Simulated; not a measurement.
# Angle-resolved view of monolayer GaS, part 2 of 3

Wanted: the bands by layer, the work function or ionisation potential, and valence spectra of monolayer GaS.

DFT, PBE, plane-wave PAW, default files, scalar-relativistic (the session's first sound run).

So far, gap on the k-mesh (eV): step 2 (the crystal that the slab is cut from) 1.58.

## Step 3: Relaxing the atoms

System of this step: GaS. The cell holds 4 atoms: 2 S and 2 Ga. Cell: a = 3.585 Å, b = 3.585 Å, c = 19.650 Å, α = 90.0°, β = 90.0°, γ = 120.0°. It derives from GaS. How the cell was made: sheets cut from a layered crystal; 1 sheet. Regions: L1, 1 atom (1 S); L2, 1 atom (1 Ga); L3, 1 atom (1 Ga); rest, 1 atom (1 S). Vacuum lies along c.

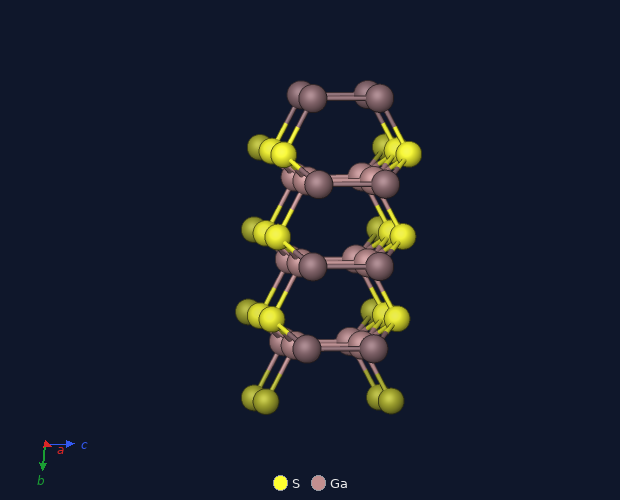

The cell of this step (sulfur yellow, gallium pink). 2×3×1 cells are drawn. Some periodic images of atoms are drawn too.

The cut or typed positions aren't at rest, and spectra shift with geometry, so the relaxation comes first. A dispersion term is on.

File input.yaml:

```yaml
crystal:
  lattice:
    - [3.585, 0.0, 0.0]
    - [-1.7925, 3.104701073, 0.0]
    - [0.0, 0.0, 19.65]
  atoms:
    - { symbol: S, position: [0.666666667, 0.333333333, 0.618320611] }
    - { symbol: Ga, position: [0.333333333, 0.666666667, 0.563104326] }
    - { symbol: Ga, position: [0.333333333, 0.666666667, 0.436895674] }
    - { symbol: S, position: [0.666666667, 0.333333333, 0.381679389] }
kpoints:
  mp_grid: { grid: [6, 6, 1] }
scf:
  occupations: { method: fermi_dirac, width: 0.02 }
  n_extra_bands: 8
hamiltonian:
  xc: pbe
  pseudopotentials: { kind: paw }
  dispersion: d3bj
output:
  forces: true
  write_potential: true
  volumetric_format: []
relax:
  f_tol: 0.03
  max_steps: 45
  cell: { fix: [c, alpha, beta] }
```

On the command line:

```bash
$ dft run input.yaml --threads 2 --pin off --max-ram 4096MiB --backend cpu --events-out ev --progress --plain --runs-dir out
```

Numbers of over 12 decimals in the logs are rounded to 6 here.

The log of the run:

```text
[...]
Crystal: 4 atoms, lattice volume = 218.711 Å³
Basis set: ecut = 420 eV, 4187 PW (Γ), exchange–correlation on 48×48×270 points (8 copies of the dense FFT grid, shifted against one another)
Bands: 27, of which v1, the nominal top of the filled ones, is band 19 counted from 1 (18 counted from 0)
Symmetry: 12 space group operations
[...]
k-points: 7 of 36 (time reversal used)
[...]
SCF iter   1: F=—  HF=-9373.616334 eV  |F-HF|=—  |Δ(HF+E_count)|=         —  Δρ=1.04e-3  dr2=2.91e-3  ethr=1.77e-3  ⟨swp⟩=7.1  Hψ=990  notcnv=0
[...]
SCF iter   6: F=-9373.614837 eV  HF=-9373.614837 eV  |F-HF|=1.35e-7  |Δ(HF+E_count)|=   9.79e-7  Δρ=2.66e-6  dr2=1.15e-8  ethr=2.63e-10  ⟨swp⟩=10.0  Hψ=1311  notcnv=0
SCF 1 converged in 6 iterations: F = -9373.614837 eV  dr2 = 1.15e-8
[...]
relax step   1: F+E_penalty+E_count = -9373.61483712 eV  Δ(F+E_penalty+E_count) = +0.000e0 eV  max|allowed force component| = 2.750e-1 eV/Å  Δτ_max = 0.0000 Å  P = +0.086 GPa  Ω = 218.711 Å³  fix = [c, alpha, beta]  reactions: c -0.217 GPa  (6 SCF iters, dr2 threshold 1.00e-7 eV, accepted)
Crystal: 4 atoms, lattice volume = 219.198 Å³
[...]
iter 1 solved again at ethr=1.25e-6 eV; its pass at ethr=3.10e-3 eV (dr2=4.75e-4 eV) is discarded
[...]
SCF iter   5: F=-9373.618787 eV  HF=-9373.618788 eV  |F-HF|=3.31e-7  |Δ(HF+E_count)|=   4.24e-7  Δρ=1.12e-5  dr2=2.13e-7  ethr=1.05e-9  ⟨swp⟩=10.0  Hψ=1418  notcnv=0
SCF 2 converged in 5 iterations: F = -9373.618787 eV  dr2 = 2.13e-7
  Residual-converged pass: ⟨swp⟩=1.1  Hψ=218  notcnv=0  max |occ|·‖R‖ = 6.7e-9 eV (tolerance 1.0e-8 eV)  dr2=2.13e-7  dr2_onsite=2.51e-7  max |Δocc| = 0.0e0
[...]
relax step   2: F+E_penalty+E_count = -9373.61878737 eV  Δ(F+E_penalty+E_count) = -3.950e-3 eV  max|allowed force component| = 3.013e-2 eV/Å  Δτ_max = 0.0146 Å  P = +0.069 GPa  Ω = 219.198 Å³  energy of the carried Pulay correction = -3.802e-5 eV  fix = [c, alpha, beta]  reactions: c +0.028 GPa  (5 SCF iters, dr2 threshold 4.00e-7 eV, accepted)
Crystal: 4 atoms, lattice volume = 219.576 Å³
Basis set: ecut = 420 eV, 4193 PW (Γ), exchange–correlation on 48×48×270 points (8 copies of the dense FFT grid, shifted against one another)
[...]
SCF iter   5: F=-9373.618917 eV  HF=-9373.618917 eV  |F-HF|=1.75e-9  |Δ(HF+E_count)|=   2.68e-8  Δρ=1.70e-6  dr2=3.98e-9  ethr=1.49e-10  ⟨swp⟩=9.1  Hψ=1209  notcnv=0
SCF 3 converged in 5 iterations: F = -9373.618917 eV  dr2 = 3.98e-9
relax step   3: F+E_penalty+E_count = -9373.61891666 eV  Δ(F+E_penalty+E_count) = -1.293e-4 eV  max|allowed force component| = 8.910e-4 eV/Å  Δτ_max = 0.0010 Å  P = +0.007 GPa  Ω = 219.576 Å³  energy of the carried Pulay correction = -6.741e-5 eV  fix = [c, alpha, beta]  reactions: c -0.003 GPa  (5 SCF iters, dr2 threshold 5.67e-8 eV, accepted)
Basis set: ecut = 420 eV, 4193 PW (Γ), exchange–correlation on 50×50×270 points (8 copies of the dense FFT grid, shifted against one another)
[...]
SCF iter   7: F=-9373.618980 eV  HF=-9373.618980 eV  |F-HF|=2.62e-10  |Δ(HF+E_count)|=   1.10e-9  Δρ=1.01e-8  dr2=3.97e-13  ethr=1.00e-12  ⟨swp⟩=5.0  Hψ=828  notcnv=0
SCF 4 converged in 7 iterations: F = -9373.618980 eV  dr2 = 3.97e-13
relax step   4: F+E_penalty+E_count = -9373.61897952 eV  Δ(F+E_penalty+E_count) = -6.286e-5 eV  max|allowed force component| = 8.978e-4 eV/Å  Δτ_max = 0.0000 Å  P = +0.006 GPa  Ω = 219.576 Å³  fix = [c, alpha, beta]  reactions: c -0.003 GPa  stress off target by 1.12e-2 GPa on what of the cell is left free  SCF on the basis re-selected at this cell (its energy is not comparable with the rows above)  (7 SCF iters)
basis re-selected at this cell: Δ(F+E_penalty+E_count) = -6.286e-5 eV, ΔP = -0.000 GPa vs the last step (what re-selecting the basis moved, of the pressure what is left beyond the Pulay correction that the steps carried, after the strain that the cell walked since its last selection, with what the two solves' SCF thresholds leave and, on support functions, any second-order correction that the steps lacked; it is no measure of the basis error at this ecutwfc). The dense FFT grid was sized anew with the basis: this SCF ran on 25×25×135 points, the steps before it on 24×24×135, so part of this shift can come from that change (see relax.cell in the input reference). [rest of the remark cut]
SCF converged after 7 iterations
an eigenvalue changed by more than its tolerance at an iteration that met the thresholds in force, so the SCF went on 1 time: the last check found none over its tolerance
Free energy (F): -9373.618980 eV
[...]
Internal energy: -9373.618980 eV  (E = F + TS)
E sigma→0 (E₀):  -9373.618980 eV
Fermi energy:    -0.321801 eV
[...]
--- Forces (eV/Å), atoms counted from 1 ---
  atom   1  S     -0.00000000    -0.00000000     0.00025476
  atom   2  Ga     0.00000000     0.00000000     0.00089779
  atom   3  Ga     0.00000000     0.00000000    -0.00089779
  atom   4  S     -0.00000000    -0.00000000    -0.00025476
  max |Σ_I F_I| component: 2.78e-17 eV/Å
--- Stress (GPa, compression-positive) ---
        0.011230       0.000000      -0.000000
       -0.000000       0.011230       0.000000
       -0.000000       0.000000      -0.002961
  P = ⅓ Tr σ = 0.0065 GPa (0.065 kbar)
--- Band table (eV; the first three rows and the last of 7) ---
  k-point 0: bands = [... 15 lower, -2.4118, -2.3147, -2.3147, -1.7038, 1.0050, 2.0750, 3.7919, 3.7919, ... 4 higher]
  k-point 1: bands = [... 15 lower, -3.6094, -2.8050, -2.6655, -1.5993, 1.9513, 2.3132, 3.6950, 4.1902, ... 4 higher]
  k-point 2: bands = [... 15 lower, -3.7161, -3.4391, -3.2428, -2.0274, 1.1706, 1.6356, 3.5854, 3.6749, ... 4 higher]
  k-point 6: bands = [... 15 lower, -5.3205, -3.7763, -3.1464, -2.9498, 1.1512, 2.2965, 3.4011, 4.2042, ... 4 higher]
--- Relaxed structure (3 steps of the walk, 3 accepted, 1 SCFs on fresh bases) ---
  F+E_penalty+E_count = -9373.61897952 eV   max|allowed force component| = 8.978e-4 eV/Å   (the final SCF, on the basis selected at the relaxed cell)
  cell:  # Å, volume = 219.5755 Å³
    - [3.592075, 0.0, 0]
    - [-1.796037, 3.110828, 0]
    - [0, 0, 19.65]
  atoms:
    - { symbol: S, position: [0.666667, 0.333333, 0.617913] }
    - { symbol: Ga, position: [0.333333, 0.666667, 0.562341] }
    - { symbol: Ga, position: [0.333333, 0.666667, 0.437659] }
    - { symbol: S, position: [0.666667, 0.333333, 0.382087] }
```

It took 8.3 s on 2 threads of Arm Neoverse V1, shared host; peak memory 0.42 GiB.

Relaxation path:

```
step  energy less that of the first step (eV)  largest force component (eV/Å)  pressure (GPa)  volume (Å³)
   1                                   0.0000                          0.2750            0.09       218.71
   2                                  -0.0040                          0.0301            0.07       219.20
   3                                  -0.0041                          0.0009            0.01       219.58
  4*                                  -0.0041                          0.0009            0.01       219.58
```

Relaxation steps marked * repeat the geometry before them on a plane-wave basis chosen anew for their cell, so energy and pressure can jump there.

Forces are held to the 12 operations that the run works with; a distortion that breaks them can't arise in this run.

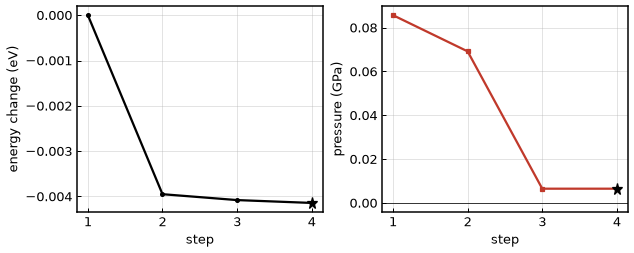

Energy and pressure along the relaxation. Stars mark steps on a basis chosen anew.

```
cell as run  before  after  change
      a (Å)   3.585  3.592  +0.2 %
      b (Å)   3.585  3.592  +0.2 %
```

The atoms that moved most (Å, along periodic axes as changes of fractional coordinates times the final cell, across vacuum about the mean position):

```
atom     dx     dy      dz  length
 Ga2  0.000  0.000  -0.015   0.015
 Ga3  0.000  0.000   0.015   0.015
  S4  0.000  0.000   0.008   0.008
  S1  0.000  0.000  -0.008   0.008
```

The relaxed structure:

```xyz
4
Lattice="3.5921 0.0000 0.0000 -1.7960 3.1108 0.0000 0.0000 0.0000 19.6500" Properties=species:S:1:pos:R:3
S     1.7960    1.0369   12.1420
Ga    0.0000    2.0739   11.0500
Ga    0.0000    2.0739    8.6000
S     1.7960    1.0369    7.5080
```

A gap read on the k-mesh alone can miss the band edges.

Numbers from this step:

```yaml
free_energy: -9373.6190 eV
fermi_energy: -0.3218 eV
symmetry_operations: 12
pressure: 0.006500 GPa
gap_on_the_k_mesh: 2.541 eV
ionisation_potential_upper_face: 6.267 eV
upper_vacuum_level_less_the_lowest_empty_level_kohn_sham_affinity: 3.726 eV
ionisation_potential_lower_face: 6.267 eV
```

The relaxation ends with a largest force component of 9.0e-4 eV/Å.

## Step 4: Layer-resolved bands, DOS and potential

The main run: bands along the zone's path, the projected DOS and the planar potential.

File input.yaml:

```yaml
crystal:
  lattice:
    - [3.5920749661, 0.0, 0.0]
    - [-1.7960374831, 3.110828173, 0.0]
    - [0.0, 0.0, 19.65]
  atoms:
    - { symbol: S, position: [0.6666666667, 0.3333333333, 0.6179130351] }
    - { symbol: Ga, position: [0.3333333333, 0.6666666667, 0.5623405004] }
    - { symbol: Ga, position: [0.3333333333, 0.6666666667, 0.4376594996] }
    - { symbol: S, position: [0.6666666667, 0.3333333333, 0.3820869649] }
kpoints:
  mp_grid: { grid: [12, 12, 1] }
scf:
  occupations: { method: fermi_dirac, width: 0.02 }
  n_extra_bands: 8
hamiltonian:
  xc: pbe
  pseudopotentials: { kind: paw }
output:
  forces: true
  write_potential: true
  volumetric_format: []
  efg: { contact_densities: true }
  dos:
    projected: true
    de: 0.05
    e_range: [-30, 12]
    method: { smearing: { sigma: 0.12, scheme: gaussian } }
  eigenstates:
    kpoints:
      - [0.33333333, 0.33333333, 0.0]
      - [0.31666667, 0.31666667, 0.0]
      - [0.3, 0.3, 0.0]
      - [0.28333333, 0.28333333, 0.0]
      - [0.26666667, 0.26666667, 0.0]
      - [0.25, 0.25, 0.0]
      # [... 40 more points ...]
      - [0.36666667, 0.26666667, 0.0]
      - [0.35, 0.3, 0.0]
    e_range: [-8.0, 6.0]
    unfold:
      supercell_matrix: [[1, 0, 0], [0, 1, 0], [0, 0, 1]]
      layers: { axis: 3, edges: [0.178117, 0.44084, 0.55916, 0.559669, 0.821883] }
```

The log of the run:

```text
[...]
Crystal: 4 atoms, lattice volume = 219.576 Å³
Basis set: ecut = 420 eV, 4193 PW (Γ), exchange–correlation on 50×50×270 points (8 copies of the dense FFT grid, shifted against one another)
Bands: 27, of which v1, the nominal top of the filled ones, is band 19 counted from 1 (18 counted from 0)
Symmetry: 12 space group operations
[...]
k-points: 19 of 144 (time reversal used)
[...]
SCF iter   1: F=—  HF=-9372.786610 eV  |F-HF|=—  |Δ(HF+E_count)|=         —  Δρ=1.12e-3  dr2=2.94e-3  ethr=1.77e-3  ⟨swp⟩=7.2  Hψ=2675  notcnv=0
[...]
SCF iter   8: F=-9372.785387 eV  HF=-9372.785387 eV  |F-HF|=3.09e-8  |Δ(HF+E_count)|=   5.22e-8  Δρ=2.34e-6  dr2=2.41e-8  ethr=1.71e-11  ⟨swp⟩=9.8  Hψ=3646  notcnv=0
SCF 1 converged in 8 iterations: F = -9372.785387 eV  dr2 = 2.41e-8
[...]
NSCF: frozen V_eff on 48 k-points
SCF converged after 8 iterations
[...]
Free energy (F): -9372.785387 eV
[...]
Internal energy: -9372.785387 eV  (E = F + TS)
E sigma→0 (E₀):  -9372.785387 eV
Fermi energy:    -0.315029 eV
[...]
--- Forces (eV/Å), atoms counted from 1 ---
  atom   1  S      0.00000000     0.00000000     0.08109996
  atom   2  Ga    -0.00000000    -0.00000000     0.05463149
  atom   3  Ga    -0.00000000    -0.00000000    -0.05463149
  atom   4  S      0.00000000     0.00000000    -0.08109996
  max |Σ_I F_I| component: 4.63e-17 eV/Å
[...]
atom   1  S  V_zz =    -5.561531   η = 0.0000   by run symmetry: allowed
            electrostatic potential = -1624.512211 V   contact ρ = 19769.408070 e/Å³
  atom   2  Ga V_zz =    -7.848895   η = 0.0000   by run symmetry: allowed
            electrostatic potential = -4121.076705 V   contact ρ = 187417.934365 e/Å³
  atom   3  Ga V_zz =    -7.848895   η = 0.0000   by run symmetry: allowed
            electrostatic potential = -4121.076705 V   contact ρ = 187417.934365 e/Å³
  atom   4  S  V_zz =    -5.561531   η = 0.0000   by run symmetry: allowed
            electrostatic potential = -1624.512211 V   contact ρ = 19769.408070 e/Å³
--- Band table (eV; the first three rows and the last of 19) ---
  k-point 0: bands = [... 15 lower, -2.4150, -2.3180, -2.3180, -1.7056, 1.0036, 2.0737, 3.7911, 3.7911, ... 4 higher]
  k-point 1: bands = [... 15 lower, -2.7987, -2.5273, -2.4174, -1.6371, 1.4018, 2.4538, 3.4524, 3.9253, ... 4 higher]
  k-point 2: bands = [... 15 lower, -3.6120, -2.8080, -2.6686, -1.6012, 1.9495, 2.3122, 3.6936, 4.1891, ... 4 higher]
  k-point 18: bands = [... 15 lower, -5.3230, -3.7784, -3.1488, -2.9509, 1.1501, 2.2949, 3.4003, 4.2029, ... 4 higher]
```

Run time: 25 s. Hardware: 2 threads; peak memory 0.52 GiB.

Numbers from this step:

```yaml
free_energy: -9372.7854 eV
fermi_energy: -0.3150 eV
gap_on_the_k_mesh: 2.539 eV
share_of_occupied_states_in_no_projected_shell: 0.0037 of the occupied states in the window
ionisation_potential_upper_face: 6.266 eV
upper_vacuum_level_less_the_lowest_empty_level_kohn_sham_affinity: 3.727 eV
ionisation_potential_lower_face: 6.266 eV
```

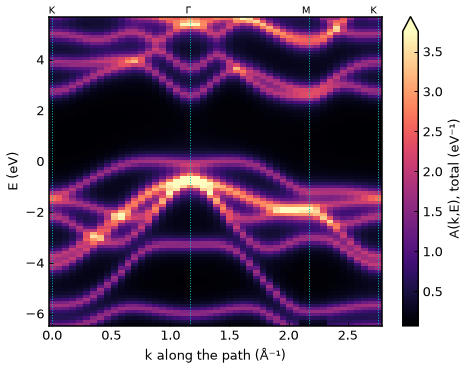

A(k,E), total over k along the path and E. Zero: valence-band maximum.

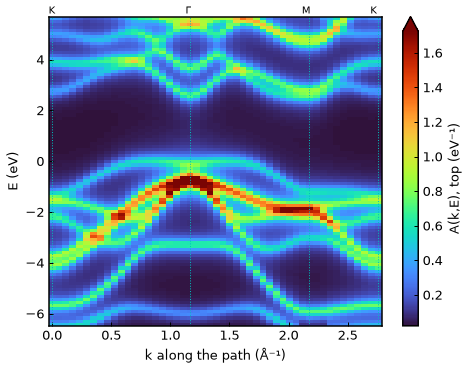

A(k,E), top over k along the path and E. Zero: valence-band maximum.

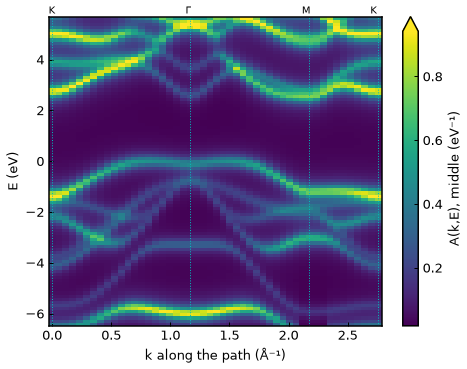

A(k,E), middle over k along the path and E. Zero: valence-band maximum.

Peaks of A(k,E) at the labelled points: for each region the eleven nearest the zero at most, each over 6 % of that point's highest, and the highest may be left out; weight and spread sum the levels within three half widths or 0.3 eV, so near peaks share levels. Peaks of the spectral function, the first 40 of 64 rows:

```
point  weight on  E (eV)  A (1/eV)  weight near the peak  rms spread of levels (eV)
    K      total   -5.68     1.725                     1                          0
    K      total    -4.1     2.005                     2                      0.197
    K      total   -3.74     2.008                     2                      0.197
    K      total   -2.18     1.885                     1                          0
    K      total   -1.46     2.706                     2                      0.099
    K      total    2.74     1.671                     1                          0
    K      total     3.9     1.712                     1                          0
    K      total       5     1.754                     1                          0
    K        top   -5.68     0.768                 0.452                          0
    K        top    -4.1     0.851                 0.876                      0.197
    K        top   -3.74     0.898                 0.876                      0.197
    K        top   -2.18     0.715                 0.381                          0
    K        top   -1.52     0.953                 0.658                      0.093
    K        top    2.74     0.363                 0.212                          0
    K        top     3.9      0.57                 0.341                          0
    K        top       5     0.373                   0.2                          0
    K     middle   -5.68     0.185                 0.094                          0
    K     middle   -4.12     0.299                 0.244                      0.187
    K     middle   -3.76      0.21                 0.244                      0.187
    K     middle   -2.18      0.45                 0.234                          0
    K     middle   -1.36     1.021                  0.68                      0.075
    K     middle    2.74     0.939                 0.573                          0
    K     middle     3.9     0.564                 0.314                          0
    K     middle       5     1.005                 0.599                          0
    Γ      total      -6     1.612                     1                          0
    Γ      total   -3.28      1.65                     1                          0
    Γ      total   -0.76     6.165                     4                      0.049
    Γ      total   -0.14     2.178                     3                      0.289
    Γ      total     2.6     1.715                     1                          0
    Γ      total    3.66     1.746                     1                          0
    Γ      total     5.4     3.836                     4                      0.228
    Γ        top      -6     0.327                   0.2                          0
    Γ        top   -3.28     0.667                 0.404                          0
    Γ        top   -0.76     2.916                 1.903                      0.049
    Γ        top   -0.14     0.862                 1.326                      0.274
    Γ        top     2.6      0.73                 0.426                          0
    Γ        top    3.66     0.761                 0.442                          0
    Γ        top     5.4     1.223                 1.309                      0.229
    Γ     middle      -6     0.951                 0.597                          0
    Γ     middle    -3.3     0.308                 0.188                          0
```

The DOS has structure finer than the step of the table below, so its rows give means over 2 eV, whole bins alone (the curve runs from -16.2 to 6.26 eV). Peaks (eV: height): total -14.0: 43.0, -2.2: 5.56, 5.9: 6.19; S 3p -3.3: 2.78, -2.2: 4.30, -1.8: 4.05, -1.1: 2.06; Ga 4p -3.3: 1.26, 2.9: 1.18, 5.0: 2.55, 5.9: 2.85; S 3s -14.3: 1.33, -11.5: 2.76, -5.8: 0.449; Ga 4s -6.5: 1.28, -5.8: 1.51, -3.3: 0.373, 3.9: 1.54.

The DOS by E, zero at the valence-band maximum; means over each step; values in states/eV/cell:

```
E (eV)   total    S 3p   Ga 4p     S 3s   Ga 4s    Ga 3d
   -14    10.1  0.0378  0.0593    0.258  0.0475     9.71
   -12    1.89  0.0241   0.331     1.15   0.135    0.240
   -10  1.0e-4       0  1.5e-5   7.3e-5       0        0
    -8  4.0e-4  1.5e-4  2.6e-5   4.5e-6  2.1e-4        0
    -6    1.56   0.587   0.198    0.109   0.644  0.00711
    -4    1.35   0.789   0.325   0.0707   0.146  0.00693
    -2    3.21    2.43   0.617   0.0472  0.0771   0.0208
     0   0.877   0.581   0.200  0.00706  0.0676  0.00431
     2   0.470   0.138   0.197   0.0357  0.0600  0.00192
     4    2.02   0.535   0.656    0.109   0.515  0.00362
```

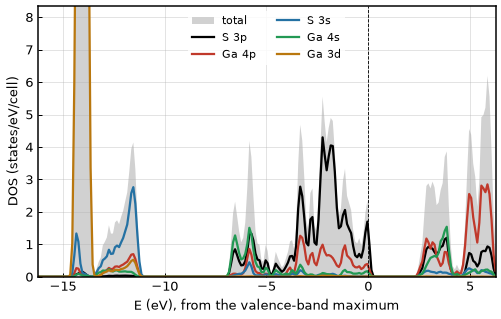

DOS against E. The peaks of deep states run off the scale.

Sums over each group's atoms; a table of it gives point samples, which can step over narrow peaks. DOS of the group against E, zero at the valence-band maximum; 7 of 10 lines; values in states/eV:

```
E (eV)  layer 1: S 3p  other layers: S 3p  layer 2: Ga 4p  layer 3: Ga 4p  layer 1: S 3s  other layers: S 3s  layer 2: Ga 4s
 -15.0              0                   0               0               0              0                   0               0
 -12.5         0.0151              0.0151           0.138           0.138          0.407               0.407          0.0928
 -10.0              0                   0               0               0              0                   0               0
  -7.5              0                   0               0               0              0                   0               0
  -5.0          0.226               0.226          0.0438          0.0438         0.0345              0.0345           0.124
  -2.5          0.834               0.834           0.273           0.273         0.0222              0.0222          0.0206
   0.0          0.671               0.671           0.154           0.154        0.00214             0.00214          0.0672
   2.5         0.0606              0.0606           0.112           0.112         0.0260              0.0260          0.0216
   5.0          0.349               0.349            1.22            1.22          0.122               0.122          0.0708
```

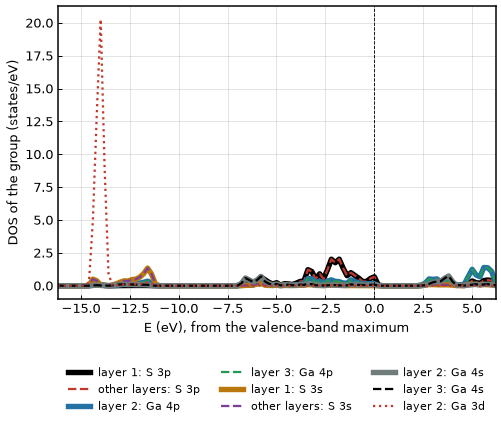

DOS of the group against E.

(Continued in part 3 of 3.)

[Logs are printed without paths, hosts, clocks, repeated set-up lines and the standing remarks that a program may print on its own settings, such as how far it seeks lower states.]

[Hosts, paths, dates, database ids (printed as entryN), source tags and the programs' standing remarks are cut or masked in the printed files.]

[Maps of the electrostatic potential energy from the program leave out the sawtooth potential of an applied field or a dipole correction, so their vacuum need not be flat; work functions include it.]
